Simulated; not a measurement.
# LaGe3Ir: elastic constants, part 3 of 3

Aim: for LaGe3Ir, relax the cell, tighten the relaxation for response calculations and compute the elastic constants.

DFT PBE, scalar-relativistic, plane waves, PAW. The steps go on from the part before.

### 5 Elastic constants, atoms relaxed

input.yaml reads:

```yaml
crystal:
  lattice:
    - [-2.2388258284, 2.2388258284, 5.0811539002]
    - [2.2388258284, -2.2388258284, 5.0811539002]
    - [2.2388258284, 2.2388258284, -5.0811539002]
  atoms:
    - { symbol: La, position: [0.5791306583, 0.5791306583, 0.0] }
    - { symbol: Ge, position: [0.3425229409, 0.8425229409, 0.5] }
    - { symbol: Ge, position: [0.8425229409, 0.3425229409, 0.5] }
    - { symbol: Ge, position: [0.0002969948, 0.0002969948, 0.0] }
    - { symbol: Ir, position: [0.2385639553, 0.2385639553, 0.0] }
basis:
  ecutwfc: 420
kpoints:
  mp_grid: { grid: [12, 12, 12] }
hamiltonian:
  xc: pbe
scf:
  occupations: { method: fermi_dirac, width: 0.15 }
output:
  forces: true
  stress: true
  eigenvalues: true
elastic:
  mode: relaxed_ion
  amplitude: 0.005
  stencil: two_point
```

Command:

```sh
$ dft run input.yaml --threads 2 --pin off --max-ram 5120MiB --backend cpu --events-out ev --progress --plain --runs-dir out
```

The program printed:

```text
Warning: RAYON_NUM_THREADS=2 ignored (pool sized by the plan → 2); use --threads N
band count auto-derived: 45 (N_el = 70.0; filled up to band 35; 42 by the electrons, moments and atoms)
Engine: dft, aarch64-unknown-linux-gnu
Pseudopotentials: kind: paw
Pseudopotential: La, paw, valence charge 11, recommended cutoff 420 eV (normal), La.paw
Pseudopotential: Ge, paw, valence charge 14, recommended cutoff 420 eV (normal), Ge.paw
Pseudopotential: Ir, paw, valence charge 17, recommended cutoff 420 eV (normal), Ir.paw
Functional definition: PBE
  parameter kappa = 0.804
  parameter beta = 0.06672455060314922
  exchange = pbe_x(kappa = kappa, mu = beta*pi^2/3)
  correlation = pbe_c(beta = beta)
Crystal: 5 atoms, lattice volume = 101.874 Å³
Basis set: ecut = 420 eV, 1985 PW (Γ), exchange–correlation on 90×90×90 points (8 copies of the dense FFT grid, shifted against one another)
Bands: 45, of which v1, the nominal top of the filled ones, is band 35 counted from 1 (34 counted from 0)
Symmetry: 8 space group operations
Space group: I4mm (ITA 107), of the structure as read, at distance tolerance 4.7e-5 Å
k-points: 163 of 1728 (time reversal used)
Non-local potential: La, projectors of the file, l = 0: 3, l = 1: 2, l = 2: 2, l = 3: 3
Non-local potential: Ge, projectors of the file, l = 0: 2, l = 1: 2, l = 2: 3, l = 3: 1
Non-local potential: Ir, projectors of the file, l = 0: 3, l = 1: 2, l = 2: 2, l = 3: 1
PAW form: soft (Blöchl's): semilocal exchange-correlation on the pseudo side does not see the compensation charge
PAW one-centre angular grid: La, 590 points (default); XC on 64 Gauss nodes
PAW one-centre angular grid: Ge, 590 points (default); XC on 64 Gauss nodes
PAW one-centre angular grid: Ir, 590 points (default); XC on 64 Gauss nodes
Initial density: superposition of atomic densities (neutral atoms: chi_scale 0, normalization atom), corrected by the library's trained network
Initial wavefunctions: pseudopotential atomic-orbital guess
Functional: x = pbe(κ = 0.804, μ = 0.2195149727645171), c = pbe(β = 0.06672455060314922)
SCF iter   1: F=—  HF=-31074.021755 eV  |F-HF|=—  |Δ(HF+E_count)|=         —  Δρ=3.26e-3  dr2=9.00e-3  ethr=1.77e-3  ⟨swp⟩=5.7  Hψ=24275  notcnv=0
preconditioner: auto → Kerker (q_TF=auto, 2.563 Å⁻¹)  [metal: Δε(μ)=0.015 eV  Ē_g=17.492 eV  σ=0.150 eV  W_gap=0.02  n_scr=32 (ndim 8)  ℏωp=28.5 eV  f_vac=0.000  D(μ)=1.65/eV (n_scr^D=10)]
SCF iter   2: F=—  HF=-31074.022921 eV  |F-HF|=—  |Δ(HF+E_count)|=   1.17e-3  Δρ=1.88e-3  dr2=2.98e-3  ethr=1.29e-5  ⟨swp⟩=2.0  Hψ=13641  notcnv=0
SCF iter   3: F=—  HF=-31074.023500 eV  |F-HF|=—  |Δ(HF+E_count)|=   5.79e-4  Δρ=7.39e-4  dr2=9.23e-4  ethr=4.26e-6  ⟨swp⟩=2.0  Hψ=8908  notcnv=0
SCF iter   4: F=—  HF=-31074.023446 eV  |F-HF|=—  |Δ(HF+E_count)|=   5.47e-5  Δρ=1.84e-4  dr2=4.58e-5  ethr=1.32e-6  ⟨swp⟩=2.0  Hψ=9233  notcnv=0
SCF iter   5: F=—  HF=-31074.023448 eV  |F-HF|=—  |Δ(HF+E_count)|=   1.97e-6  Δρ=6.17e-5  dr2=5.58e-6  ethr=6.54e-8  ⟨swp⟩=2.0  Hψ=10289  notcnv=0
SCF iter   6: F=—  HF=-31074.023552 eV  |F-HF|=—  |Δ(HF+E_count)|=   1.04e-4  Δρ=1.97e-5  dr2=5.61e-7  ethr=7.97e-9  ⟨swp⟩=2.0  Hψ=12292  notcnv=0
SCF iter   7: F=—  HF=-31074.023552 eV  |F-HF|=—  |Δ(HF+E_count)|=   1.45e-7  Δρ=1.11e-5  dr2=1.65e-7  ethr=8.01e-10  ⟨swp⟩=2.0  Hψ=12377  notcnv=0
SCF iter   8: F=—  HF=-31074.023552 eV  |F-HF|=—  |Δ(HF+E_count)|=   5.94e-8  Δρ=3.63e-6  dr2=2.35e-8  ethr=2.36e-10  ⟨swp⟩=2.0  Hψ=12310  notcnv=0
SCF iter   9: F=—  HF=-31074.023552 eV  |F-HF|=—  |Δ(HF+E_count)|=   3.13e-9  Δρ=1.11e-6  dr2=1.78e-9  ethr=3.35e-11  ⟨swp⟩=2.0  Hψ=11097  notcnv=0
SCF iter  10: F=—  HF=-31074.023552 eV  |F-HF|=—  |Δ(HF+E_count)|=  5.42e-10  Δρ=1.96e-7  dr2=4.63e-11  ethr=2.54e-12  ⟨swp⟩=2.0  Hψ=12492  notcnv=0
SCF iter  11: F=—  HF=-31074.023552 eV  |F-HF|=—  |Δ(HF+E_count)|=  7.28e-12  Δρ=5.36e-8  dr2=2.78e-12  ethr=6.61e-14 (applied; sched 1.00e-12)  ⟨swp⟩=2.3  Hψ=12214  notcnv=0
SCF iter  12: F=—  HF=-31074.023552 eV  |F-HF|=—  |Δ(HF+E_count)|=  1.46e-11  Δρ=3.00e-8  dr2=5.90e-13  ethr=3.98e-15 (applied; sched 1.00e-12)  ⟨swp⟩=2.6  Hψ=12815  notcnv=0
SCF iter  13: F=-31074.023552 eV  HF=-31074.023552 eV  |F-HF|=7.28e-12  |Δ(HF+E_count)|=  7.28e-12  Δρ=8.81e-9  dr2=8.48e-14  ethr=1.00e-12  ⟨swp⟩=3.1  Hψ=29198  notcnv=0
SCF 1 converged in 13 iterations: F = -31074.023552 eV  dr2 = 8.48e-14
relax step   1: F+E_penalty+E_count = -31074.02355164 eV  Δ(F+E_penalty+E_count) = +0.000e0 eV  max|allowed force component| = 1.654e-4 eV/Å  Δτ_max = 0.0000 Å  (13 SCF iters, accepted)
[... from here on, the SCF cycles and remarks between the steps are left out ...]
relax step   2: F+E_penalty+E_count = -31074.02355165 eV  Δ(F+E_penalty+E_count) = -1.528e-9 eV  max|allowed force component| = 8.520e-5 eV/Å  Δτ_max = 0.0000 Å  (10 SCF iters, accepted)
relax step   3: F+E_penalty+E_count = -31074.02355165 eV  Δ(F+E_penalty+E_count) = -8.222e-10 eV  max|allowed force component| = 8.773e-6 eV/Å  Δτ_max = 0.0000 Å  (7 SCF iters, accepted)
relax step   1: F+E_penalty+E_count = -31074.02196394 eV  Δ(F+E_penalty+E_count) = +0.000e0 eV  max|allowed force component| = 4.743e-2 eV/Å  Δτ_max = 0.0000 Å  (15 SCF iters, accepted)
relax step   2: F+E_penalty+E_count = -31074.02212354 eV  Δ(F+E_penalty+E_count) = -1.596e-4 eV  max|allowed force component| = 1.305e-2 eV/Å  Δτ_max = 0.0038 Å  (11 SCF iters, accepted)
relax step   3: F+E_penalty+E_count = -31074.02213449 eV  Δ(F+E_penalty+E_count) = -1.095e-5 eV  max|allowed force component| = 2.172e-4 eV/Å  Δτ_max = 0.0011 Å  (11 SCF iters, accepted)
relax step   4: F+E_penalty+E_count = -31074.02213449 eV  Δ(F+E_penalty+E_count) = -3.172e-9 eV  max|allowed force component| = 3.146e-5 eV/Å  Δτ_max = 0.0000 Å  (8 SCF iters, accepted)
relax step   1: F+E_penalty+E_count = -31074.02201174 eV  Δ(F+E_penalty+E_count) = +0.000e0 eV  max|allowed force component| = 4.469e-2 eV/Å  Δτ_max = 0.0000 Å  (14 SCF iters, accepted)
relax step   2: F+E_penalty+E_count = -31074.02216506 eV  Δ(F+E_penalty+E_count) = -1.533e-4 eV  max|allowed force component| = 1.996e-3 eV/Å  Δτ_max = 0.0045 Å  (12 SCF iters, accepted)
relax step   3: F+E_penalty+E_count = -31074.02216535 eV  Δ(F+E_penalty+E_count) = -2.899e-7 eV  max|allowed force component| = 7.862e-6 eV/Å  Δτ_max = 0.0002 Å  (8 SCF iters, accepted)
relax step   1: F+E_penalty+E_count = -31074.02184792 eV  Δ(F+E_penalty+E_count) = +0.000e0 eV  max|allowed force component| = 9.016e-2 eV/Å  Δτ_max = 0.0000 Å  (14 SCF iters, accepted)
relax step   2: F+E_penalty+E_count = -31074.02222539 eV  Δ(F+E_penalty+E_count) = -3.775e-4 eV  max|allowed force component| = 2.106e-2 eV/Å  Δτ_max = 0.0056 Å  (13 SCF iters, accepted)
relax step   3: F+E_penalty+E_count = -31074.02224651 eV  Δ(F+E_penalty+E_count) = -2.111e-5 eV  max|allowed force component| = 6.308e-4 eV/Å  Δτ_max = 0.0015 Å  (10 SCF iters, accepted)
relax step   4: F+E_penalty+E_count = -31074.02224652 eV  Δ(F+E_penalty+E_count) = -1.285e-8 eV  max|allowed force component| = 2.535e-5 eV/Å  Δτ_max = 0.0000 Å  (7 SCF iters, accepted)
relax step   1: F+E_penalty+E_count = -31074.02188622 eV  Δ(F+E_penalty+E_count) = +0.000e0 eV  max|allowed force component| = 8.368e-2 eV/Å  Δτ_max = 0.0000 Å  (14 SCF iters, accepted)
relax step   2: F+E_penalty+E_count = -31074.02225533 eV  Δ(F+E_penalty+E_count) = -3.691e-4 eV  max|allowed force component| = 5.979e-3 eV/Å  Δτ_max = 0.0066 Å  (13 SCF iters, accepted)
relax step   3: F+E_penalty+E_count = -31074.02225723 eV  Δ(F+E_penalty+E_count) = -1.897e-6 eV  max|allowed force component| = 7.851e-5 eV/Å  Δτ_max = 0.0005 Å  (10 SCF iters, accepted)
relax step   4: F+E_penalty+E_count = -31074.02225723 eV  Δ(F+E_penalty+E_count) = -2.983e-10 eV  max|allowed force component| = 2.211e-6 eV/Å  Δτ_max = 0.0000 Å  (5 SCF iters, accepted)
relax step   1: F+E_penalty+E_count = -31074.02305922 eV  Δ(F+E_penalty+E_count) = +0.000e0 eV  max|allowed force component| = 5.653e-2 eV/Å  Δτ_max = 0.0000 Å  (13 SCF iters, accepted)
relax step   2: F+E_penalty+E_count = -31074.02318840 eV  Δ(F+E_penalty+E_count) = -1.292e-4 eV  max|allowed force component| = 2.145e-2 eV/Å  Δτ_max = 0.0032 Å  (10 SCF iters, accepted)
relax step   3: F+E_penalty+E_count = -31074.02320933 eV  Δ(F+E_penalty+E_count) = -2.093e-5 eV  max|allowed force component| = 1.532e-3 eV/Å  Δτ_max = 0.0017 Å  (10 SCF iters, accepted)
relax step   4: F+E_penalty+E_count = -31074.02320949 eV  Δ(F+E_penalty+E_count) = -1.663e-7 eV  max|allowed force component| = 1.552e-3 eV/Å  Δτ_max = 0.0006 Å  (9 SCF iters, accepted)
relax step   5: F+E_penalty+E_count = -31074.02320974 eV  Δ(F+E_penalty+E_count) = -2.418e-7 eV  max|allowed force component| = 4.590e-5 eV/Å  Δτ_max = 0.0002 Å  (8 SCF iters, accepted)
relax step   1: F+E_penalty+E_count = -31074.02305922 eV  Δ(F+E_penalty+E_count) = +0.000e0 eV  max|allowed force component| = 5.653e-2 eV/Å  Δτ_max = 0.0000 Å  (13 SCF iters, accepted)
relax step   2: F+E_penalty+E_count = -31074.02320969 eV  Δ(F+E_penalty+E_count) = -1.505e-4 eV  max|allowed force component| = 5.974e-4 eV/Å  Δτ_max = 0.0049 Å  (11 SCF iters, accepted)
relax step   3: F+E_penalty+E_count = -31074.02320974 eV  Δ(F+E_penalty+E_count) = -4.320e-8 eV  max|allowed force component| = 6.852e-5 eV/Å  Δτ_max = 0.0001 Å  (8 SCF iters, accepted)
relax step   4: F+E_penalty+E_count = -31074.02320974 eV  Δ(F+E_penalty+E_count) = -6.767e-10 eV  max|allowed force component| = 1.848e-5 eV/Å  Δτ_max = 0.0000 Å  (6 SCF iters, accepted)
relax step   1: F+E_penalty+E_count = -31074.02316875 eV  Δ(F+E_penalty+E_count) = +0.000e0 eV  max|allowed force component| = 1.965e-4 eV/Å  Δτ_max = 0.0000 Å  (13 SCF iters, accepted)
relax step   2: F+E_penalty+E_count = -31074.02316876 eV  Δ(F+E_penalty+E_count) = -3.340e-9 eV  max|allowed force component| = 5.697e-5 eV/Å  Δτ_max = 0.0000 Å  (7 SCF iters, accepted)
relax step   3: F+E_penalty+E_count = -31074.02316876 eV  Δ(F+E_penalty+E_count) = -1.892e-10 eV  max|allowed force component| = 1.469e-6 eV/Å  Δτ_max = 0.0000 Å  (6 SCF iters, accepted)
relax step   1: F+E_penalty+E_count = -31074.02316875 eV  Δ(F+E_penalty+E_count) = +0.000e0 eV  max|allowed force component| = 1.965e-4 eV/Å  Δτ_max = 0.0000 Å  (13 SCF iters, accepted)
relax step   2: F+E_penalty+E_count = -31074.02316876 eV  Δ(F+E_penalty+E_count) = -3.223e-9 eV  max|allowed force component| = 5.360e-5 eV/Å  Δτ_max = 0.0000 Å  (8 SCF iters, accepted)
relax step   3: F+E_penalty+E_count = -31074.02316876 eV  Δ(F+E_penalty+E_count) = -2.801e-10 eV  max|allowed force component| = 1.388e-5 eV/Å  Δτ_max = 0.0000 Å  (6 SCF iters, accepted)
iter 1 solved again at ethr=1.00e-12 eV; its pass at ethr=3.10e-3 eV (dr2=1.09e-11 eV) is discarded
SCF iter   1: F=—  HF=-31074.023170 eV  |F-HF|=—  |Δ(HF+E_count)|=         —  Δρ=3.67e-8  dr2=6.08e-13  ethr=1.00e-12  ⟨swp⟩=2.5  Hψ=52196  notcnv=0
SCF iter   2: F=—  HF=-31074.023169 eV  |F-HF|=—  |Δ(HF+E_count)|=   1.01e-6  Δρ=1.75e-8  dr2=1.65e-13  ethr=8.69e-16 (applied; sched 1.00e-12)  ⟨swp⟩=3.0  Hψ=32643  notcnv=0
SCF iter   3: F=-31074.023169 eV  HF=-31074.023169 eV  |F-HF|=3.64e-12  |Δ(HF+E_count)|=  7.28e-12  Δρ=1.19e-8  dr2=6.48e-14  ethr=1.00e-12  ⟨swp⟩=3.4  Hψ=33833  notcnv=0
SCF 42 converged in 3 iterations: F = -31074.023169 eV  dr2 = 6.48e-14
SCF converged after 10 iterations
Free energy (F): -31074.023552 eV
Harris-Foulkes:  -31074.023552 eV  (|F-HF|=3.64e-12)
Internal energy: -31073.899641 eV  (E = F + TS)
E sigma→0 (E₀):  -31073.961596 eV
Entropy (-TS):   -0.123911 eV (-24.782 meV/atom)
Fermi energy:    13.782140 eV
--- Per-component energies (eV) ---
  E_band       = -520.673679
  E_kinetic    = 1150.016732
  E_local      = -9061.130636  (includes V_loc(G=0)·N_el)
  E_nonlocal   = 1423.201432
  E_hartree    = 3921.539125
  E_xc         = -635.517310
  E_vxc        = -643.569920  (∫ρ·V_xc dr)
  E_paw        = -20698.852100  (= ΣΔE_a)
  E_vpaw       = -1232.270661  (= ΣTr[D̂ρ^β])
  E_aug_tail   = 0.001125  (compensation charges beyond the density's cutoff)
  E_ewald      = -7173.158007
  E_smearing   = -0.123911  (= −TS)
  E_closure    = 0.000000  (closes the sum)
  Σ components = -31074.023552   (vs F -31074.023552, Δ=0.00e0)
--- Forces (eV/Å), atoms counted from 1 ---
  atom   1  La     0.00000000     0.00000000     0.00000424
  atom   2  Ge     0.00000000    -0.00000000    -0.00000033
  atom   3  Ge    -0.00000000     0.00000000    -0.00000033
  atom   4  Ge    -0.00000000     0.00000000    -0.00000874
  atom   5  Ir    -0.00000000    -0.00000000     0.00000515
  max |Σ_I F_I| component: 1.46e-8 eV/Å
--- Stress (GPa, compression-positive) ---
        0.001204       0.000000      -0.000000
        0.000000       0.001204      -0.000000
       -0.000000       0.000000      -0.000253
  P = ⅓ Tr σ = 0.0007 GPa (0.007 kbar)
--- Band table (eV; the first three rows and the last of 163) ---
  k-point 0: bands = ["-78.2370", "-35.1741", "-35.1741", "-35.1480", "-19.0441", "-10.9004", "-10.8821", "-10.8639", "-10.8622", "-10.8622", "-10.7860", "-10.7751", "-10.7603", "-10.7603", "-10.7551", "-10.6918", "-10.6707", "-10.6431", "-10.6311", "-10.6311", "-2.8763", "-2.7307", "-2.7307", "1.8085", "6.3674", "6.3816", "8.9997", "8.9997", "9.8393", "10.6569", "11.0834", "11.1954", "12.3619", "12.3619", "13.7459", "13.7459", "15.0028", "15.0615", "15.6115", "15.6320", "15.6320", "15.7643", "15.7879", "16.1668", "16.1668"]
[... 3 lines left out ...]
--- Elastic constants: 4 strain directions × 2 members + reference (group order 8) ---
  dense FFT box of the reference and of every strained cell: 45×45×45
  strains applied: 11, 33, 23, 12; error gains: componentwise 1.00 (the most a stress slope's error grows in a printed constant), spectral 1.41 (1 for all six strains in a standard setting)
  reference relaxed by the batch: 3 steps; max|allowed force component| 1.65e-4 eV/Å at the deck's positions, 8.77e-6 at the last accepted step, 8.74e-6 by the solve of record
  largest displacement 1.1e-5 Å; the constants are those of the deck's cell at these positions:
  atoms:
    - { symbol: La, position: [0.5791295817504598, 0.5791295817504598, 9.032531320454717e-35] }
    - { symbol: Ge, position: [0.3425238451759295, 0.8425238451759295, 0.5] }
    - { symbol: Ge, position: [0.8425238451759295, 0.3425238451759295, 0.5] }
    - { symbol: Ge, position: [0.00029614214319678266, 0.00029614214319678266, -5.951792959371054e-34] }
    - { symbol: Ir, position: [0.23856407595448456, 0.23856407595448456, 4.9625157195117285e-34] }
  C = ∂σ_k/∂η_j (tension-positive GPa; Voigt order 11 22 33 23 13 12):
       176.607     58.052     70.032      0.000      0.000      0.000
        58.052    176.607     70.032      0.000      0.000      0.000
        70.041     70.041    163.746      0.000      0.000      0.000
         0.000      0.000      0.000     43.123      0.000      0.000
        -0.000      0.000      0.000      0.000     43.123      0.000
         0.000      0.000      0.000      0.000      0.000     48.264
  reference stress σ⁰ (GPa):     -0.001     -0.001      0.000     -0.000      0.000     -0.000
  C* (energy form; C + prestress term) asymmetry max|C*_kj − C*_jk| = 9.981e-3 GPa — a small one proves nothing (zero by symmetry where the batch's group is 432, −43m or m−3m); a large one is finite-difference/SCF noise where every solve meets its electron count
  moduli (Voigt/Reuss/Hill, GPa): K = 101.47/101.47/101.47   G = 48.16/47.51/47.83   E = 124.01   ν = 0.296
  mechanically stable: yes (min eigenvalue of sym C = 43.12 GPa)
  the stresses are not corrected for the forces that the relaxations left standing (`elastic.f_tol`)
  strain η (Voigt 11):  stress-route row diagonal C_11 = 176.61 GPa, energy-path curvature d²(F+E_count+ΔE)/dδ²/Ω₀ = 176.82 GPa
         δ    σ_11 (GPa)             F (eV)   n_scf  n_hpsi   n_pw
    -5.000e-3      -0.8963      -31074.0221345       3  122548   2010   relax 4 steps, max|allowed force component| 3.15e-5 eV/Å
     5.000e-3       0.8698      -31074.0221654       3  122679   2025   relax 3 steps, max|allowed force component| 7.86e-6 eV/Å
  strain η (Voigt 33):  stress-route row diagonal C_33 = 163.75 GPa, energy-path curvature d²(F+E_count+ΔE)/dδ²/Ω₀ = 164.04 GPa
         δ    σ_33 (GPa)             F (eV)   n_scf  n_hpsi   n_pw
    -5.000e-3      -0.8270      -31074.0222465       3   71301   2013   relax 4 steps, max|allowed force component| 2.53e-5 eV/Å
     5.000e-3       0.8105      -31074.0222572       3   71477   2029   relax 4 steps, max|allowed force component| 2.21e-6 eV/Å
  strain η (Voigt 23):  stress-route row diagonal C_44 = 43.12 GPa, energy-path curvature d²(F+E_count+ΔE)/dδ²/Ω₀ = 43.36 GPa
         δ    σ_23 (GPa)             F (eV)   n_scf  n_hpsi   n_pw
    -5.000e-3      -0.2156      -31074.0232097       3  208980   2017   relax 5 steps, max|allowed force component| 4.59e-5 eV/Å
     5.000e-3       0.2156      -31074.0232097       3  208508   2017   relax 4 steps, max|allowed force component| 1.85e-5 eV/Å
  strain η (Voigt 12):  stress-route row diagonal C_66 = 48.26 GPa, energy-path curvature d²(F+E_count+ΔE)/dδ²/Ω₀ = 48.48 GPa
         δ    σ_12 (GPa)             F (eV)   n_scf  n_hpsi   n_pw
    -5.000e-3      -0.2413      -31074.0231688       3  122592   2016   relax 3 steps, max|allowed force component| 1.47e-6 eV/Å
     5.000e-3       0.2413      -31074.0231688       3  122241   2016   relax 3 steps, max|allowed force component| 1.39e-5 eV/Å
```

It took 48 min on 2 threads of Arm Neoverse V2, shared host; peak memory 1.9 GiB.

Derived from the tensor and the density, 8.949 g/cm³, with v_l = √((B+4G/3)/ρ), v_t = √(G/ρ), v_m = [(2/v_t³+1/v_l³)/3]^(−1/3) and Θ = (ħ/k_B)·v_m·(6π²n/V)^(1/3):

| quantity | value |
| --- | --- |
| bulk modulus B | 101.5 GPa |
| shear modulus G | 47.8 GPa |
| B/G | 2.12 |
| universal anisotropy index | 0.07 |
| sound speeds v_l, v_t | 4297, 2312 m/s |
| Debye temperature Θ | 281 K |

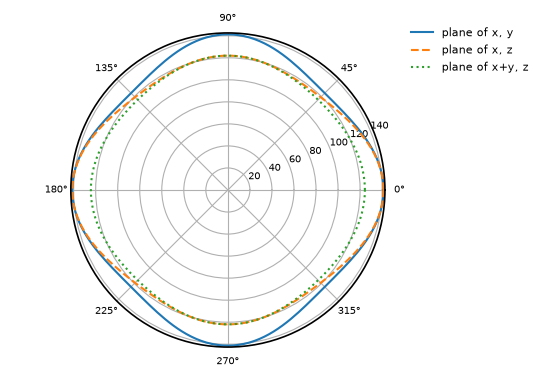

Young's modulus (GPa, as the radius) by direction in planes through the Cartesian axes; the angle runs from the first direction named to the second, and planes that repeat another are left out.

### 6 Outcome

This closing draws on all 3 parts. Changes of volume or cell count from the first structure of part 1.

| quantity | value |
| --- | --- |
| relaxed cell (conventional) | a = 4.478 Å, b = 4.478 Å, c = 10.162 Å, α = 90.00°, β = 90.00°, γ = 90.00° |
| space group (0.01 Å) | I4mm (No. 107) |
| volume | 20.37 Å³/atom |
| C11, C12, C44 (relaxed-ion) | 177, 58, 43 GPa |
| C33, C13, C66 (relaxed-ion) | 164, 70, 48 GPa |
| B, G, E (Hill) (relaxed-ion) | 101, 48, 124 GPa |
| Poisson ratio (relaxed-ion) | 0.30 |
| Debye temperature | 281 K |

In words: Relaxation raised the volume by 2.0 %. It is stable against strain: the least eigenvalue of C is 43 GPa. B/G = 2.12 lies over 1.75, which by Pugh's rule of thumb suggests ductile behaviour; Young's modulus ranges from about 116 to 141 GPa with direction. Measured Debye temperature of LaGe3Ir: 250 K (powder; “Understanding the magnetism in noncentrosymmetric CeIrGe3: Muon spin relaxation and neutron scattering studies”, 2018, arxiv:1802.00388). This calculation gives 281 K (+12.5 %). 2 values of this kind are on record (250 to 303 K); this one was drawn at random, those with a stated uncertainty first. The runs treat Ir, La without spin-orbit coupling.
